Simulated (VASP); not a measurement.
# Sn seen along its three axes

Sn, tetragonal, space group I4₁/amd (No. 141); a = 5.929 Å and c = 3.228 Å. The picture shows the structure after relaxing cell and atoms with PBE in VASP.

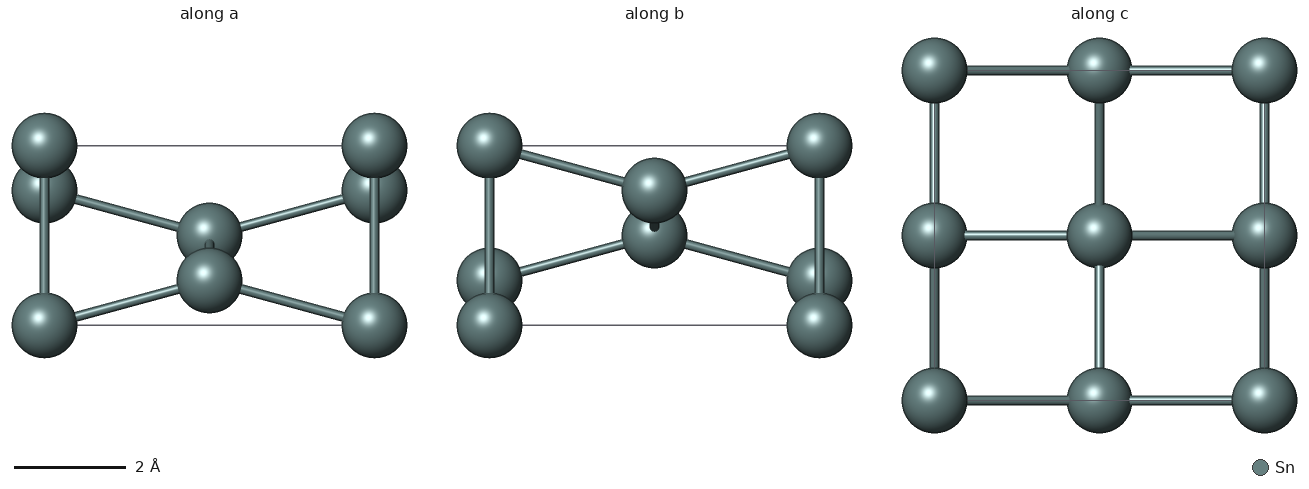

Down c the outline of the cell is a square, 5.93 Å on a side. The other two views show the cell's height c = 3.23 Å.

Atoms that lie behind one another merge in such a view: the 13 balls drawn show at 8 places down a, 8 places down b and 9 places down c.

The run (VASP, cell relaxation, PBE, Sn, 2 atoms, k-mesh 18×18×18, cutoff 520 eV) took 2.6 min on 4 MPI ranks of Intel Xeon 6975P-C (Granite Rapids), shared host.
